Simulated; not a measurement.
**Single-point calculation, with input and output: Ga$_{2}$S$_{3}$**

System: Ga$_{2}$S$_{3}$ (Cc, 10 atoms in the cell).
Method: DFT LDA, scalar-relativistic, plane waves, PAW, no spin polarisation.

The structure derives from an entry of the Crystallography Open Database. It belongs to a series of runs on one base structure; here: the database's cell and atoms.

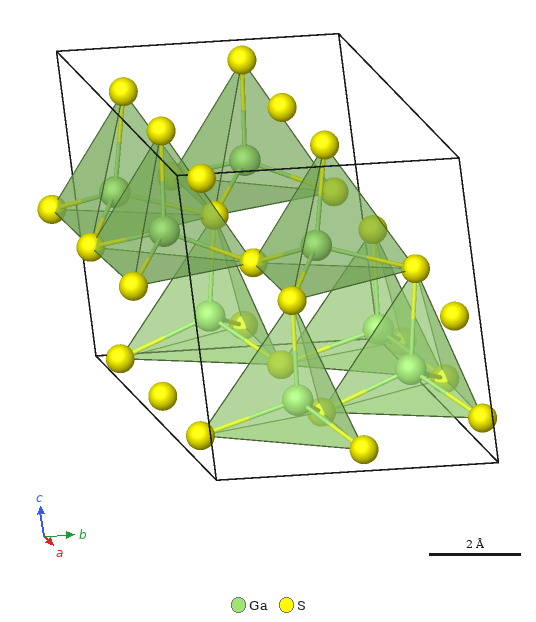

**Figure 1.** The input geometry (polyhedral view of the cell 2 times as large as that of the calculation, set on its symmetry axes, seen slightly off an axis; polyhedra are completed across the faces of the cell). An atom can appear more than once, as a periodic image.

### Input file
```yaml
crystal:
  lattice:
    - [5.5535, -3.1975, 0.0]
    - [5.5535, 3.1975, 0.0]
    - [-3.6339226554, 0.0, 6.0074160114]
  atoms:
    - { symbol: Ga, position: [0.63979, 0.44447, 0.12512] }
    - { symbol: Ga, position: [0.44447, 0.63979, 0.62512] }
    - { symbol: Ga, position: [0.2682, 0.13232, 0.11559] }
    - { symbol: Ga, position: [0.13232, 0.2682, 0.61559] }
    - { symbol: S, position: [0.9089, 0.0811, 0.9838] }
    - { symbol: S, position: [0.0811, 0.9089, 0.4838] }
    - { symbol: S, position: [0.4303, 0.2453, 0.4999] }
    - { symbol: S, position: [0.2453, 0.4303, 0.9999] }
    - { symbol: S, position: [0.5901, 0.7581, 0.0084] }
    - { symbol: S, position: [0.7581, 0.5901, 0.5084] }
basis:
  ecutwfc: 420
kpoints:
  mp_grid: { grid: [6, 6, 6] }
hamiltonian:
  xc: lda
scf:
  occupations: { method: gaussian, width: 0.02 }
output:
  forces: true
  stress: true
  eigenvalues: true
  populations: true
```

Launch command:
```bash
dft run input.yaml --threads 2 --pin off --max-ram 5120MiB --backend cpu --events-out ev --progress --plain --runs-dir out
```

### What the program printed
```
Engine: dft, x86_64-unknown-linux-gnu
Pseudopotentials: kind: paw
Pseudopotential: Ga, paw, valence charge 13, recommended cutoff 420 eV (normal), Ga.paw
Pseudopotential: S, paw, valence charge 6, recommended cutoff 420 eV (normal), S.paw
Functional definition: SPW92
  exchange = slater_x
  correlation = pw_c
Crystal: 10 atoms, lattice volume = 213.351 Å³
Basis set: ecut = 420 eV, 4167 PW (Γ)
Bands: 54, of which v1, the nominal top of the filled ones, is band 44 counted from 1 (43 counted from 0)
Symmetry: 2 space group operations
Space group: Cc (ITA 9), of the structure as read, at distance tolerance 6.0e-5 Å
k-points: 68 of 216 (time reversal used)
Non-local potential: Ga, projectors of the file, l = 0: 2, l = 1: 2, l = 2: 3, l = 3: 1
Non-local potential: S, projectors of the file, l = 0: 2, l = 1: 2, l = 2: 2
PAW form: soft (Blöchl's): semilocal exchange-correlation on the pseudo side does not see the compensation charge
PAW frozen core: Ga, regenerated for the run's functional, and the local potential with it (the file was generated under x = pbe(κ = 0.804, μ = 0.2195149727645171), c = pbe(β = 0.06672455060314922))
PAW frozen core: S, regenerated for the run's functional, and the local potential with it (the file was generated under x = pbe(κ = 0.804, μ = 0.2195149727645171), c = pbe(β = 0.06672455060314922))
PAW one-centre angular grid: Ga, 590 points (default); XC on 64 Gauss nodes
PAW one-centre angular grid: S, 110 points (default); XC on 64 Gauss nodes
Initial density: superposition of atomic densities (neutral atoms: chi_scale 0, normalization atom), corrected by the library's trained network
Initial wavefunctions: pseudopotential atomic-orbital guess
Functional: x = slater, c = lda
SCF iter   1: F=—  HF=-20051.816282 eV  |F-HF|=—  |Δ(HF+E_count)|=         —  Δρ=6.88e-3  dr2=1.07e-1  ethr=1.77e-3  ⟨swp⟩=6.6  Hψ=14554  notcnv=0  defer=5
preconditioner: auto → Resta (q_TF=auto, 2.354 Å⁻¹)  ε∞=4.0  [insulator: Δε(μ)=1.574 eV  Ē_g=13.814 eV  σ=0.020 eV  W_gap=1.00  n_scr=52 (ndim 8)  ℏωp=23.8 eV  f_vac=0.021  D(μ)=0.00/eV (n_scr^D=0)  ε∞_Penn≈4.0]
SCF iter   2: F=—  HF=-20051.789188 eV  |F-HF|=—  |Δ(HF+E_count)|=   2.71e-2  Δρ=3.11e-3  dr2=1.84e-2  ethr=1.21e-4  ⟨swp⟩=3.0  Hψ=5788  notcnv=0  defer=374
SCF iter   3: F=—  HF=-20051.784252 eV  |F-HF|=—  |Δ(HF+E_count)|=   4.94e-3  Δρ=7.13e-4  dr2=7.31e-4  ethr=2.09e-5  ⟨swp⟩=2.0  Hψ=4827  notcnv=0  defer=374
SCF iter   4: F=—  HF=-20051.784193 eV  |F-HF|=—  |Δ(HF+E_count)|=   5.94e-5  Δρ=2.90e-4  dr2=1.54e-4  ethr=8.30e-7  ⟨swp⟩=2.0  Hψ=6035  notcnv=0  defer=374
SCF iter   5: F=—  HF=-20051.784082 eV  |F-HF|=—  |Δ(HF+E_count)|=   1.11e-4  Δρ=7.14e-5  dr2=1.41e-5  ethr=1.75e-7  ⟨swp⟩=2.0  Hψ=6125  notcnv=0  defer=374
SCF iter   6: F=—  HF=-20051.784083 eV  |F-HF|=—  |Δ(HF+E_count)|=   1.82e-6  Δρ=1.84e-5  dr2=1.26e-6  ethr=1.60e-8  ⟨swp⟩=2.0  Hψ=4362  notcnv=0  defer=374
SCF iter   7: F=-20051.784084 eV  HF=-20051.784084 eV  |F-HF|=1.63e-8  |Δ(HF+E_count)|=   6.71e-8  Δρ=4.56e-6  dr2=5.61e-8  ethr=1.14e-10  ⟨swp⟩=8.5  Hψ=18568  notcnv=0
SCF 1 converged in 7 iterations: F = -20051.784084 eV  dr2 = 5.61e-8
  greatest PAW one-centre occupation: 0.995 electrons in one spin orbital (limit 2), on the Ga atom at site 1 (counted from 0), in its partial waves of l = 2
```

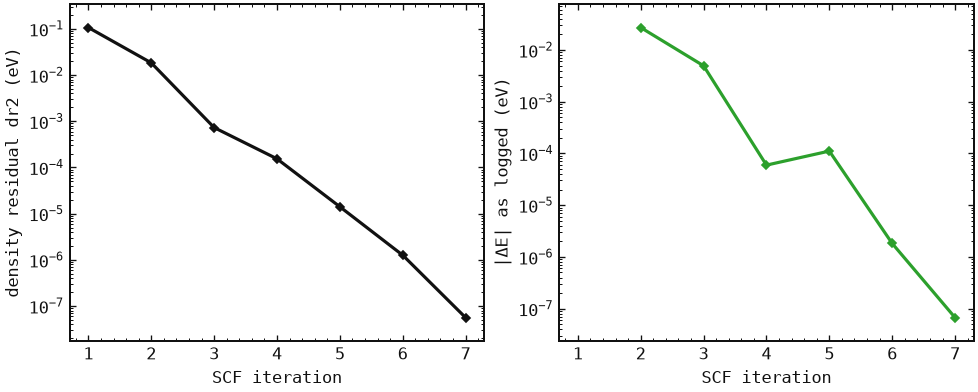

**Figure 2.** Convergence of the self-consistent field: density residual dr2 and size of the energy change against the SCF iteration. The residual falls at every step.

```
SCF converged after 7 iterations
Free energy (F): -20051.784084 eV
Harris-Foulkes:  -20051.784084 eV  (|F-HF|=1.63e-8)
Internal energy: -20051.784084 eV  (E = F + TS)
E sigma→0 (E₀):  -20051.784084 eV
Fermi energy:    6.343689 eV
--- Per-component energies (eV) ---
  E_band       = -377.795341
  E_kinetic    = 1105.045488
  E_local      = -10086.353001  (includes V_loc(G=0)·N_el)
  E_nonlocal   = 1892.418926
  E_hartree    = 4586.371251
  E_xc         = -849.828210
  E_vxc        = -757.327211  (∫ρ·V_xc dr)
  E_paw        = -11073.379437  (= ΣΔE_a)
  E_vpaw       = -1704.333911  (= ΣTr[D̂ρ^β])
  E_aug_tail   = -0.000512  (compensation charges beyond the density's cutoff)
  E_ewald      = -5633.891695
  E_core_change = 7.833105  (= ΣΔE_core)
  E_smearing   = -0.000000  (= −TS)
  E_closure    = -0.000000  (closes the sum)
  Σ components = -20051.784084   (vs F -20051.784084, Δ=0.00e0)
--- Forces (eV/Å), atoms counted from 1 ---
  atom   1  Ga    -0.02438207     0.05089458    -0.02946494
  atom   2  Ga    -0.02438207    -0.05089458    -0.02946494
  atom   3  Ga     0.02440329     0.02584678    -0.02012660
  atom   4  Ga     0.02440329    -0.02584678    -0.02012660
  atom   5  S      0.03609617    -0.02148108    -0.02163769
  atom   6  S      0.03609617     0.02148108    -0.02163769
  atom   7  S     -0.00105131     0.01712993     0.02866367
  atom   8  S     -0.00105131    -0.01712993     0.02866367
  atom   9  S     -0.03508655    -0.00895869     0.04255714
  atom  10  S     -0.03508655     0.00895869     0.04255714
  max |Σ_I F_I| component: 4.09e-5 eV/Å
--- Stress (GPa, compression-positive) ---
       -1.744239       0.000000       0.130813
        0.000000      -1.595980       0.000000
        0.130813       0.000000      -1.658096
  P = ⅓ Tr σ = -1.6661 GPa (-16.661 kbar)
--- Band table (eV; the first three rows and the last of 68) ---
  k-point 0: bands = ["-9.6414", "-9.6150", "-9.6136", "-9.5855", "-9.5369", "-9.3822", "-9.3750", "-9.3714", "-9.3545", "-9.3529", "-9.3331", "-9.3186", "-9.2881", "-9.2749", "-9.2725", "-9.2702", "-9.2672", "-9.2625", "-9.2547", "-9.2511", "-8.6575", "-6.8430", "-6.6336", "-6.6248", "-6.0326", "-5.9210", "-1.7034", "-1.6200", "-1.4995", "0.9141", "1.0749", "1.1120", "1.7506", "1.9024", "1.9193", "2.7476", "2.8837", "3.3815", "3.8794", "4.1672", "4.4649", "4.8477", "4.9890", "5.5117", "7.1757", "7.7076", "8.5107", "8.7715", "9.5869", "10.0450", "10.5062", "10.8524", "10.9080", "11.2231"]
  k-point 1: bands = ["-9.6363", "-9.6168", "-9.6144", "-9.5868", "-9.5331", "-9.3994", "-9.3816", "-9.3710", "-9.3555", "-9.3549", "-9.3313", "-9.3190", "-9.2885", "-9.2776", "-9.2714", "-9.2702", "-9.2657", "-9.2619", "-9.2552", "-9.2499", "-8.5568", "-7.0267", "-6.6369", "-6.6288", "-6.0046", "-5.9244", "-1.6429", "-1.5806", "-1.2094", "0.7678", "1.1453", "1.3754", "1.3831", "1.9528", "2.2055", "2.3505", "2.6901", "3.3537", "3.8853", "4.1599", "4.4751", "4.6606", "4.9466", "5.2949", "7.6439", "7.7556", "8.6660", "8.7975", "9.1019", "10.5083", "10.6925", "10.6987", "11.0688", "11.4114"]
  k-point 2: bands = ["-9.6256", "-9.6202", "-9.6137", "-9.5920", "-9.5197", "-9.4486", "-9.3796", "-9.3714", "-9.3585", "-9.3572", "-9.3273", "-9.3206", "-9.2882", "-9.2824", "-9.2689", "-9.2686", "-9.2640", "-9.2623", "-9.2544", "-9.2490", "-8.2856", "-7.4386", "-6.6426", "-6.6373", "-5.9674", "-5.9331", "-1.5031", "-1.4666", "-0.5032", "0.6896", "0.9342", "1.0816", "1.7137", "1.9587", "2.0248", "2.3575", "2.6606", "2.7981", "3.7143", "4.1313", "4.3406", "4.4628", "4.8609", "5.0789", "7.9953", "8.2530", "8.7111", "9.1497", "9.3079", "9.8588", "10.5770", "11.0980", "11.1431", "11.4147"]
  k-point 67: bands = ["-9.6316", "-9.6316", "-9.5845", "-9.5845", "-9.5147", "-9.5147", "-9.3618", "-9.3618", "-9.3484", "-9.3484", "-9.3316", "-9.3316", "-9.2875", "-9.2875", "-9.2754", "-9.2754", "-9.2583", "-9.2583", "-9.2503", "-9.2503", "-7.7465", "-7.7465", "-6.7561", "-6.7561", "-6.0703", "-6.0703", "-1.5052", "-1.5052", "-0.0577", "-0.0577", "1.1966", "1.1966", "2.1839", "2.1839", "2.5759", "2.5759", "3.1539", "3.1539", "3.6984", "3.6984", "4.0122", "4.0122", "4.9203", "4.9203", "7.8995", "7.8995", "8.7145", "8.7145", "9.3915", "9.3915", "10.1306", "10.1306", "10.5491", "10.5491"]
--- Löwdin populations: 10 sites ---
  site symbol       q [e]
     0     Ga     12.7479
     1     Ga     12.7479
     2     Ga     12.7374
     3     Ga     12.7374
     4      S      6.1802
     5      S      6.1802
     6      S      6.0658
     7      S      6.0658
     8      S      6.0653
     9      S      6.0653
  spilling = 0.004625 (of n_electrons = 88.000000)
```

### File populations.tsv
```
# site	symbol	l	j	q
# orbitals = lowdin
# n_electrons = 88.000000
# spilling = 0.004625
0	Ga	0_4S	-	1.043672
0	Ga	1_4P	-	1.716643
0	Ga	2_3D	-	9.987542
1	Ga	0_4S	-	1.043672
1	Ga	1_4P	-	1.716643
1	Ga	2_3D	-	9.987542
2	Ga	0_4S	-	1.044405
2	Ga	1_4P	-	1.705226
2	Ga	2_3D	-	9.987729
3	Ga	0_4S	-	1.044405
3	Ga	1_4P	-	1.705226
3	Ga	2_3D	-	9.987729
4	S	0_3S	-	1.660584
4	S	1_3P	-	4.519589
5	S	0_3S	-	1.660584
5	S	1_3P	-	4.519589
6	S	0_3S	-	1.618201
6	S	1_3P	-	4.447570
7	S	0_3S	-	1.618201
7	S	1_3P	-	4.447570
8	S	0_3S	-	1.620487
8	S	1_3P	-	4.444854
9	S	0_3S	-	1.620487
9	S	1_3P	-	4.444854
```

### Results in brief

- outcome: converged
- space group (tolerance 0.01 Å): Cc (9)
- electrons treated: 88
- free energy: −20051.7841 eV
- Fermi energy: 6.344 eV
- gap on the k-point mesh: 1.66 eV
- pressure: −1.67 GPa
- largest force (length of the vector): 0.064 eV/Å
- hardware: 2 threads of AMD EPYC (Zen 5), 64 GiB of memory available, shared host
- wall time: 16 s (CPU time 31 s)
- peak memory: 0.85 GiB
